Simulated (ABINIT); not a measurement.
## BeS (F-43m): G0W0 with ABINIT, start to end

How does a plane-wave GW calculation on BeS (F-43m) run from the first input to the gap?

Calculated with ABINIT 10.8.3; PBE and many-body steps on it, plane waves.

The database entry behind the starting cell differs from later determinations by our own check (0.1 to 0.3 % short, probably kX units), so it need not match the best structure at ambient conditions.

## Step 1: The structure

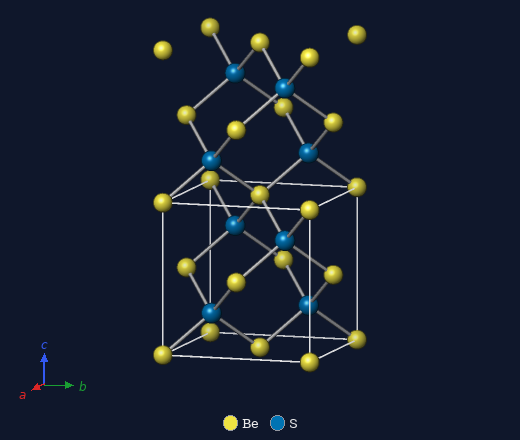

The starting structure, seen slightly off an axis (beryllium yellow, sulfur blue). 1×1×2 cells are drawn. This picture shows the conventional cell, with its axes. Bonds to atoms that aren't drawn are left out. Some periodic images of atoms are drawn too.

As a file:

```cif
data_structure
_symmetry_space_group_name_H-M 'P 1'
_symmetry_Int_Tables_number 1
_cell_length_a 3.4295
_cell_length_b 3.4295
_cell_length_c 3.4295
_cell_angle_alpha 60.000
_cell_angle_beta 60.000
_cell_angle_gamma 60.000
_cell_volume 28.52
loop_
_atom_site_label
_atom_site_type_symbol
_atom_site_fract_x
_atom_site_fract_y
_atom_site_fract_z
_atom_site_occupancy
Be1 Be 0.00000 0.00000 0.00000 1
S2 S 0.25000 0.25000 0.25000 1
```

The cell and positions come from the Crystallography Open Database and are kept as given unless a step says otherwise.

## Step 2: Ground state

This step: ABINIT 10.8.3; DFT, PBE, plane waves, norm-conserving pseudopotentials.

The ground-state density comes first.

run.abi reads:

```
acell 3*1.0 Angstrom
rprim 
  0.000000000000 2.425000000000 2.425000000000
  2.425000000000 -0.000000000000 2.425000000000
  2.425000000000 2.425000000000 -0.000000000000
ntypat 2
znucl 4 16
natom 2
typat 1 2
xred 
  0.000000000000 0.000000000000 0.000000000000
  0.250000000000 0.250000000000 0.250000000000
pp_dirpath "pseudos"
pseudos "Be.upf, S.upf"
ecut 38
ngkpt 8 8 8
nshiftk 1
shiftk 0 0 0
kptopt 1
chksymbreak 0
nband 10
occopt 1
tolvrs 1e-10
nstep 60
prtwf 0
optforces 0
optstress 0
indata_prefix "in"
outdata_prefix "out"
tmpdata_prefix "tmp"
```

Run with:

```console
$ OMP_NUM_THREADS=1 mpirun -n 4 abinit run.abi > log
```

Numbers of over 12 decimals in the logs are rounded to 6 here.

Output:

```text
.Version 10.8.3 of ABINIT. v10.8.2 released Aug 2026.

 Symmetries : space group F-4 3 m (#216); Bravais cF (face-center cubic)
================================================================================
 Values of the parameters that define the memory need of the present run
     intxc =       0    ionmov =       0      iscf =       7    lmnmax =       6
     lnmax =       6     mgfft =      36  mpssoang =       3    mqgrid =    3001
     natom =       2  nloc_mem =       1    nspden =       1   nspinor =       1
    nsppol =       1      nsym =      24    n1xccc =    2501    ntypat =       2
    occopt =       1   xclevel =       2
-    mband =          10        mffmem =           1         mkmem =           8
       mpw =        2180          nfft =       46656          nkpt =          29
================================================================================
  Rough estimation (10% accuracy) of disk space for files :
================================================================================

--------------------------------------------------------------------------------
------------- Echo of variables that govern the present computation ------------
--------------------------------------------------------------------------------
 -outvars: echo values of preprocessed input variables --------
            acell      1.8897261259E+00  1.8897261259E+00  1.8897261259E+00 Bohr

      chksymbreak           0
             ecut      3.80000000E+01 Hartree
-          fftalg         312

              ixc     -101130
              kpt      0.00000000E+00  0.00000000E+00  0.00000000E+00
                       1.25000000E-01  0.00000000E+00  0.00000000E+00
                       2.50000000E-01  0.00000000E+00  0.00000000E+00
                       3.75000000E-01  0.00000000E+00  0.00000000E+00
                       5.00000000E-01  0.00000000E+00  0.00000000E+00
                       1.25000000E-01  1.25000000E-01  0.00000000E+00
                       2.50000000E-01  1.25000000E-01  0.00000000E+00
                       3.75000000E-01  1.25000000E-01  0.00000000E+00
                       5.00000000E-01  1.25000000E-01  0.00000000E+00
   [... 18 further rows ...]
                      -3.75000000E-01  5.00000000E-01  1.25000000E-01
                      -2.50000000E-01  5.00000000E-01  2.50000000E-01
         kptrlatt        8    0    0      0    8    0      0    0    8
          kptrlen      5.18460405E+01
P           mkmem           8
            natom           2
            nband          10
            ngfft          36      36      36
             nkpt          29
            nstep          60
             nsym          24
           ntypat           2
              occ      2.000000  2.000000  2.000000  2.000000  2.000000  0.000000
                       0.000000  0.000000  0.000000  0.000000
        optforces           0
        optstress           0
            prtwf           0
            rprim      0.0000000000E+00  2.4250000000E+00  2.4250000000E+00
[...]
spgroup         216

           tolvrs      1.00000000E-10

             xred      0.0000000000E+00  0.0000000000E+00  0.0000000000E+00
[...]
znucl        4.00000   16.00000

================================================================================

 chkinp: Checking input parameters for consistency.

================================================================================
== DATASET  1 ==================================================================
-   mpi_nproc: 4, omp_nthreads: 1 (-1 if OMP is not activated)

--- !DatasetInfo
iteration_state: {dtset: 1, }
dimensions: {natom: 2, nkpt: 29, mband: 10, nsppol: 1, nspinor: 1, nspden: 1, mpw: 2180, }
cutoff_energies: {ecut:  38.0, pawecutdg:  -1.0, }
electrons: {nelect:   1.00000000E+01, charge:   0.00000000E+00, occopt:   1.00000000E+00, tsmear:   1.00000000E-02, }

 Real(R)+Recip(G) space primitive vectors, cartesian coordinates (Bohr,Bohr^-1):
 R(1)=  0.0000000  4.5825859  4.5825859  G(1)= -0.1091087  0.1091087  0.1091087
 R(2)=  4.5825859  0.0000000  4.5825859  G(2)=  0.1091087 -0.1091087  0.1091087
 R(3)=  4.5825859  4.5825859  0.0000000  G(3)=  0.1091087  0.1091087 -0.1091087
 Unit cell volume ucvol=  1.9246946E+02 bohr^3
 Angles (23,13,12)=  6.00000000E+01  6.00000000E+01  6.00000000E+01 degrees

 getcut: wavevector=  0.0000  0.0000  0.0000  ngfft=  36  36  36
         ecut(hartree)=     38.000   => boxcut(ratio)=   2.00180

--- Pseudopotential description ------------------------------------------------
- Be Generated using ONCVPSP code by D. R. Hamann
-  4.00000   4.00000  171031                  znucl, zion, pspdat
12 -101130 1 -1 1358                          pspcod,pspxc,lmax,lloc,mmax
     nproj     2     2     0
  pspatm : epsatm=    3.09777737
         --- l  ekb(1:nproj) -->
[...]
pspatm: atomic psp has been read  and splines computed

- S Generated using ONCVPSP code by D. R. Hamann
- 16.00000   6.00000  171031                  znucl, zion, pspdat
12 -101130 2 -1 1146                          pspcod,pspxc,lmax,lloc,mmax
     nproj     2     2     2
  pspatm : epsatm=    9.01821529
         --- l  ekb(1:nproj) -->
[...]
2   -3.547662   -0.986524
 pspatm: atomic psp has been read  and splines computed

   1.21159927E+02                                ecore*ucvol(ha*bohr**3)
--------------------------------------------------------------------------------

_setup2: Arith. and geom. avg. npw (full set) are    2154.486    2154.466

================================================================================

--- !BeginCycle
iteration_state: {dtset: 1, }
solver: {iscf: 7, nstep: 60, nline: 4, wfoptalg: 0, }
tolerances: {tolvrs: 1.00E-10, }

     iter   Etot(hartree)      deltaE(h)  residm     vres2
 ETOT  1  -25.055133766643    -2.506E+01 4.948E-02 1.829E+01
 ETOT  2  -25.069651560387    -1.452E-02 2.589E-03 1.810E+00
 ETOT  3  -25.069909014590    -2.575E-04 5.272E-04 7.820E-02
 ETOT  4  -25.069917782219    -8.768E-06 2.410E-04 1.248E-03
 ETOT  5  -25.069917860778    -7.856E-08 1.100E-04 4.469E-05
 ETOT  6  -25.069917862703    -1.925E-09 7.436E-05 8.136E-07
 ETOT  7  -25.069917862734    -3.064E-11 9.569E-05 5.788E-09
 ETOT  8  -25.069917862733     1.918E-13 6.185E-05 1.885E-10
 ETOT  9  -25.069917862735    -1.499E-12 7.665E-05 7.981E-12

 At SCF step    9       vres2   =  7.98E-12 < tolvrs=  1.00E-10 =>converged.

--- !ResultsGS
iteration_state: {dtset: 1, }
comment   : Summary of ground state results
lattice_vectors:
- [  0.0000000,   4.5825859,   4.5825859, ]
- [  4.5825859,  -0.0000000,   4.5825859, ]
- [  4.5825859,   4.5825859,  -0.0000000, ]
lattice_lengths: [   6.48076,    6.48076,    6.48076, ]
lattice_angles: [ 60.000,  60.000,  60.000, ] # degrees, (23, 13, 12)
lattice_volume:   1.9246946E+02
convergence: {deltae: -1.499E-12, res2:  7.981E-12, residm:  7.665E-05, diffor:  0.000E+00, }
etotal    :  -2.50699179E+01
entropy   :   0.00000000E+00
fermie    :   1.40452550E-01
cartesian_stress_tensor: null
pressure_GPa: null
xred      :
- [  0.0000E+00,   0.0000E+00,   0.0000E+00, Be]
- [  2.5000E-01,   2.5000E-01,   2.5000E-01,  S]
cartesian_forces: null
force_length_stats: {min: null, max: null, mean: null, }

 Integrated electronic density in atomic spheres:
 ------------------------------------------------
 Atom  Sphere_radius  Integrated_density
    1        2.00000          3.18984406
    2        2.00000          4.04088644
================================================================================

 ----iterations are completed or convergence reached----

 Mean square residual over all n,k,spin=   36.626E-08; max=  76.654E-06
 reduced coordinates (array xred) for    2 atoms
       0.000000000000      0.000000000000      0.000000000000
       0.250000000000      0.250000000000      0.250000000000
 rms dE/dt=  0.0000E+00; max dE/dt=  0.0000E+00; dE/dt below (all hartree)
    1       0.000000000000      0.000000000000      0.000000000000
    2       0.000000000000      0.000000000000      0.000000000000

 cartesian coordinates (angstrom) at end:
    1      0.000000     0.000000     0.000000
    2      1.212500     1.212500     1.212500
 length scales=  1.889726125908  1.889726125908  1.889726125908 bohr
              =  1.000000000000  1.000000000000  1.000000000000 angstroms
 prteigrs : about to open file out_EIG
 Fermi (or HOMO) energy (hartree) =   0.14045   Average Vxc (hartree)=  -0.36590
 Eigenvalues (hartree) for nkpt=  29  k points:
 kpt#   1, nband= 10, wtk=  0.00195, kpt=  0.0000  0.0000  0.0000 (reduced coord)
  -3.49631   -0.36259    0.14045    0.14045    0.14045    0.34860    0.34860    0.34860
   0.35691    0.60540
 prteigrs : prtvol=0 or 1, do not print more k-points.

--- !EnergyTerms
iteration_state     : {dtset: 1, }
comment             : Components of total free energy in Hartree
kinetic             :  1.25773700079123E+01
hartree             :  3.78764935373893E+00
xc                  : -5.64138539611627E+00
Ewald energy        : -1.51064138871186E+01
psp_core            :  6.29502088146515E-01
local_psp           : -1.39704399532395E+01
non_local_psp       : -7.34620007605826E+00
total_energy        : -2.50699178627349E+01
total_energy_eV     : -6.82187218117897E+02
band_energy         : -7.38339146156880E+00

== END DATASET(S) ==============================================================
================================================================================

 -outvars: echo values of variables after computation  --------
           etotal     -2.5069917863E+01
            nband          10
             nkpt          29
          spgroup         216
 [... the other variables as echoed above ...]

 Calculation completed.
```

It took 6.5 s on 4 MPI ranks of Arm Neoverse V1, shared host; peak memory 0.31 GiB.

This step gave:

- total energy: -682.1872 eV
- gap: 3.114 eV
- k of the valence top: 0, 0, 0
- k of the conduction bottom: 0.5, 0.5, 0
- least direct gap: 5.664 eV

The gap is indirect, with the least direct gap 2.55 eV higher.

## Step 3: Bands along the symmetry lines

The cheap functional maps the bands first; the places of the edges decide which points the dearer methods must see.

run.abi reads:

```
acell 3*1.0 Angstrom
rprim 
  0.000000000000 2.425000000000 2.425000000000
  2.425000000000 -0.000000000000 2.425000000000
  2.425000000000 2.425000000000 -0.000000000000
ntypat 2
znucl 4 16
natom 2
typat 1 2
xred 
  0.000000000000 0.000000000000 0.000000000000
  0.250000000000 0.250000000000 0.250000000000
pp_dirpath "pseudos"
pseudos "Be.upf, S.upf"
ecut 38
iscf -2
irdden 1
kptopt 0
nkpt 50
kpt 
  0.00000000 0.00000000 0.00000000
  -0.06250000 -0.06250000 0.00000000
  -0.12500000 -0.12500000 0.00000000
  -0.18750000 -0.18750000 0.00000000
  -0.25000000 -0.25000000 0.00000000
  -0.31250000 -0.31250000 0.00000000
  -0.37500000 -0.37500000 0.00000000
  -0.43750000 -0.43750000 0.00000000
  -0.50000000 -0.50000000 0.00000000
  -0.48437500 -0.48437500 0.03125000
  -0.46875000 -0.46875000 0.06250000
  -0.45312500 -0.45312500 0.09375000
  -0.43750000 -0.43750000 0.12500000
  -0.42187500 -0.42187500 0.15625000
  -0.40625000 -0.40625000 0.18750000
  -0.39062500 -0.39062500 0.21875000
  -0.37500000 -0.37500000 0.25000000
  -0.37500000 0.00000000 0.37500000
  -0.32812500 0.00000000 0.32812500
  -0.28125000 0.00000000 0.28125000
  -0.23437500 0.00000000 0.23437500
  -0.18750000 0.00000000 0.18750000
  -0.14062500 0.00000000 0.14062500
  -0.09375000 0.00000000 0.09375000
  -0.04687500 0.00000000 0.04687500
  0.00000000 0.00000000 0.00000000
  0.00000000 0.00000000 0.06250000
  0.00000000 0.00000000 0.12500000
  0.00000000 0.00000000 0.18750000
  0.00000000 0.00000000 0.25000000
  0.00000000 0.00000000 0.31250000
  0.00000000 0.00000000 0.37500000
  0.00000000 0.00000000 0.43750000
  -0.00000000 -0.00000000 0.50000000
  -0.06250000 -0.03125000 0.46875000
  -0.12500000 -0.06250000 0.43750000
  -0.18750000 -0.09375000 0.40625000
  -0.25000000 -0.12500000 0.37500000
  -0.31250000 -0.15625000 0.34375000
  -0.37500000 -0.18750000 0.31250000
  -0.43750000 -0.21875000 0.28125000
  -0.50000000 -0.25000000 0.25000000
  -0.50000000 -0.28125000 0.21875000
  -0.50000000 -0.31250000 0.18750000
  -0.50000000 -0.34375000 0.15625000
  -0.50000000 -0.37500000 0.12500000
  -0.50000000 -0.40625000 0.09375000
  -0.50000000 -0.43750000 0.06250000
  -0.50000000 -0.46875000 0.03125000
  -0.50000000 -0.50000000 0.00000000
istwfk *1
nband 12
nbdbuf 2
tolwfr 1e-08
nstep 40
prtwf 0
prtvol 0
indata_prefix "in"
outdata_prefix "out"
tmpdata_prefix "tmp"
```

Output:

```text
.Version 10.8.3 of ABINIT. v10.8.2 released Aug 2026.

 Symmetries : space group F-4 3 m (#216); Bravais cF (face-center cubic)
[... echo of the input left out ...]
== DATASET  1 ==================================================================
-   mpi_nproc: 4, omp_nthreads: 1 (-1 if OMP is not activated)

--- !DatasetInfo
iteration_state: {dtset: 1, }
dimensions: {natom: 2, nkpt: 50, mband: 12, nsppol: 1, nspinor: 1, nspden: 1, mpw: 2180, }
cutoff_energies: {ecut:  38.0, pawecutdg:  -1.0, }
electrons: {nelect:   1.00000000E+01, charge:   0.00000000E+00, occopt:   1.00000000E+00, tsmear:   1.00000000E-02, }

 Real(R)+Recip(G) space primitive vectors, cartesian coordinates (Bohr,Bohr^-1):
 R(1)=  0.0000000  4.5825859  4.5825859  G(1)= -0.1091087  0.1091087  0.1091087
 R(2)=  4.5825859  0.0000000  4.5825859  G(2)=  0.1091087 -0.1091087  0.1091087
 R(3)=  4.5825859  4.5825859  0.0000000  G(3)=  0.1091087  0.1091087 -0.1091087
 Unit cell volume ucvol=  1.9246946E+02 bohr^3
 Angles (23,13,12)=  6.00000000E+01  6.00000000E+01  6.00000000E+01 degrees

 getcut: wavevector=  0.0000  0.0000  0.0000  ngfft=  36  36  36
         ecut(hartree)=     38.000   => boxcut(ratio)=   2.00180

--- Pseudopotential description ------------------------------------------------
- Be Generated using ONCVPSP code by D. R. Hamann
-  4.00000   4.00000  171031                  znucl, zion, pspdat
12 -101130 1 -1 1358                          pspcod,pspxc,lmax,lloc,mmax
     nproj     2     2     0
  pspatm : epsatm=    3.09777737
         --- l  ekb(1:nproj) -->
             0   -6.963791   -2.566656
             1   -2.597416   -0.573818
 pspatm: atomic psp has been read  and splines computed

- S Generated using ONCVPSP code by D. R. Hamann
- 16.00000   6.00000  171031                  znucl, zion, pspdat
12 -101130 2 -1 1146                          pspcod,pspxc,lmax,lloc,mmax
     nproj     2     2     2
  pspatm : epsatm=    9.01821529
         --- l  ekb(1:nproj) -->
             0    6.763951    0.574108
[...]
pspatm: atomic psp has been read  and splines computed

--------------------------------------------------------------------------------

================================================================================
 prteigrs : about to open file out_EIG
 Non-SCF case, kpt    1 (  0.00000  0.00000  0.00000), residuals and eigenvalues=
  5.03E-09  3.05E-09  1.37E-09  4.81E-09  6.29E-09  1.76E-09  2.63E-09  4.09E-09
  2.33E-09  4.48E-09  5.33E-09  1.71E-06
 -3.4963E+00 -3.6259E-01  1.4045E-01  1.4045E-01  1.4045E-01  3.4860E-01
  3.4860E-01  3.4860E-01  3.5691E-01  6.0540E-01  6.0540E-01  6.8921E-01
 Non-SCF case, kpt    2 ( -0.06250 -0.06250  0.00000), residuals and eigenvalues=
  2.80E-09  7.91E-09  3.81E-09  9.03E-09  9.62E-09  9.61E-09  3.35E-09  6.05E-09
  1.96E-09  4.30E-09  9.13E-09  4.83E-07
 -3.4963E+00 -3.6040E-01  1.3025E-01  1.3428E-01  1.3428E-01  3.4211E-01
[...]
Non-SCF case, kpt    3 ( -0.12500 -0.12500  0.00000), residuals and eigenvalues=
  7.04E-09  1.85E-09  4.99E-09  3.28E-09  4.45E-09  2.59E-09  2.36E-09  3.84E-09
  2.06E-09  4.54E-09  9.82E-09  1.06E-06
[...]
Non-SCF case, kpt   49 ( -0.50000 -0.46875  0.03125), residuals and eigenvalues=
[...]
Non-SCF case, kpt   50 ( -0.50000 -0.50000  0.00000), residuals and eigenvalues=
[...]
-3.4963E+00 -2.8364E-01 -4.3696E-02  4.3492E-02  4.3492E-02  2.5487E-01
  3.2119E-01  6.0865E-01  6.0865E-01  7.1239E-01  7.2915E-01  7.5343E-01

--- !ResultsGS
iteration_state: {dtset: 1, }
comment   : Summary of ground state results
lattice_vectors:
- [  0.0000000,   4.5825859,   4.5825859, ]
- [  4.5825859,  -0.0000000,   4.5825859, ]
- [  4.5825859,   4.5825859,  -0.0000000, ]
lattice_lengths: [   6.48076,    6.48076,    6.48076, ]
lattice_angles: [ 60.000,  60.000,  60.000, ] # degrees, (23, 13, 12)
lattice_volume:   1.9246946E+02
convergence: {deltae:  0.000E+00, res2:  0.000E+00, residm:  9.989E-09, diffor:  0.000E+00, }
etotal    :  -2.50699179E+01
entropy   :   0.00000000E+00
fermie    :   1.40452550E-01
cartesian_stress_tensor: null
pressure_GPa: null
xred      :
- [  0.0000E+00,   0.0000E+00,   0.0000E+00, Be]
- [  2.5000E-01,   2.5000E-01,   2.5000E-01,  S]
cartesian_forces: null
force_length_stats: {min: null, max: null, mean: null, }

 Integrated electronic density in atomic spheres:
 ------------------------------------------------
 Atom  Sphere_radius  Integrated_density
[...]
================================================================================

 ----iterations are completed or convergence reached----

 Mean square residual over all n,k,spin=   46.529E-10; max=  99.888E-10
 reduced coordinates (array xred) for    2 atoms
       0.000000000000      0.000000000000      0.000000000000
       0.250000000000      0.250000000000      0.250000000000

 cartesian coordinates (angstrom) at end:
[...]
length scales=  1.889726125908  1.889726125908  1.889726125908 bohr
              =  1.000000000000  1.000000000000  1.000000000000 angstroms
 prteigrs : about to open file out_EIG
 Eigenvalues (hartree) for nkpt=  50  k points:
 kpt#   1, nband= 12, wtk=  1.00000, kpt=  0.0000  0.0000  0.0000 (reduced coord)
[...]
kpt#   2, nband= 12, wtk=  1.00000, kpt= -0.0625 -0.0625  0.0000 (reduced coord)
[...]
kpt#   3, nband= 12, wtk=  1.00000, kpt= -0.1250 -0.1250  0.0000 (reduced coord)
[...]
kpt#  49, nband= 12, wtk=  1.00000, kpt= -0.5000 -0.4687  0.0313 (reduced coord)
  -3.49633   -0.28357   -0.04313    0.04219    0.04231    0.25804    0.32376    0.60522
   0.60548    0.70512    0.71640    0.75108
 kpt#  50, nband= 12, wtk=  1.00000, kpt= -0.5000 -0.5000  0.0000 (reduced coord)
  -3.49633   -0.28364   -0.04370    0.04349    0.04349    0.25487    0.32119    0.60865
   0.60865    0.71239    0.72915    0.75343

== END DATASET(S) ==============================================================
================================================================================

 -outvars: echo values of variables after computation  --------
            nband          12
             nkpt          50
          spgroup         216
 [... the other variables as echoed above ...]

 Calculation completed.
```

Run time: 5.9 s. Hardware: 4 MPI ranks; peak memory 0.3 GiB; 23 s of CPU time.

Numbers from this step:

```yaml
gap: 3.114 eV
k_of_the_valence_top: 0, 0, 0
k_of_the_conduction_bottom: -0.5, -0.5, 0
least_direct_gap: 5.655 eV
```

The gap is 3.114 eV, as in the run before at this level.

The electronic bands at the labelled points (eV, zero at the top of the highest filled band; v1 is the highest filled band, c1 the lowest empty one):

```tsv
point	v4	v3	v2	v1	c1	c2	c3	c4
Γ	-13.69	0.00	0.00	0.00	5.66	5.66	5.66	5.89
X	-11.54	-5.01	-2.64	-2.64	3.11	4.92	12.74	12.74
U	-11.55	-4.55	-4.09	-2.19	4.36	7.50	10.53	11.34
jump to K	-11.55	-4.55	-4.09	-2.19	4.36	7.50	10.53	11.34
Γ	-13.69	0.00	0.00	0.00	5.66	5.66	5.66	5.89
L	-12.08	-5.78	-1.03	-1.03	5.48	6.55	6.55	11.22
W	-11.49	-4.24	-3.86	-3.34	6.46	8.08	8.44	8.84
X	-11.54	-5.01	-2.64	-2.64	3.11	4.92	12.74	12.74
```

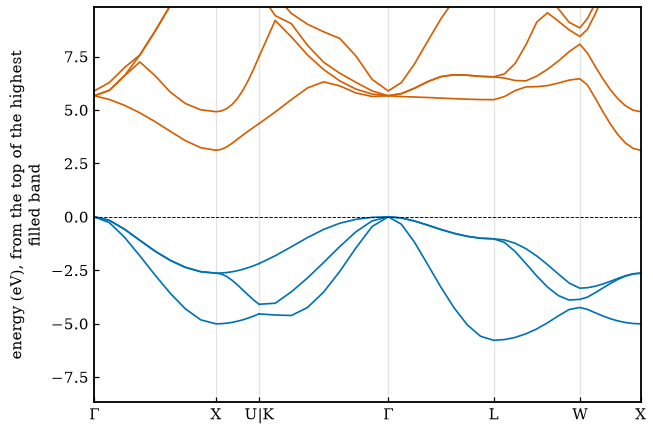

Electronic bands along the path; lines of filled and empty bands in two colours.

(Continued in part 2 of 2.)

[Paths, hosts, dates, memory and timing lines, banners, echoed tables and standing remarks are left out of the program output.]

[Logs are printed without paths, hosts, clocks, repeated set-up lines and the standing remarks that a program may print on its own settings, such as how far it seeks lower states.]

[Runs of the session that timed out or met a known fault of the program may be left out.]

[Hosts, paths, dates, database ids (printed as entryN), source tags and the programs' standing remarks are cut or masked in the printed files.]

[G0W0 gaps are taken among the corrected bands and points alone; a level outside them can change the order at an edge.]

[Where the unnamed code stands beside ABINIT at settings called matched, ABINIT's density can come from a denser mesh and the files from another edition; pairs whose starting gaps differed by over 0.03 eV were left out, so agreement reads better than it is.]
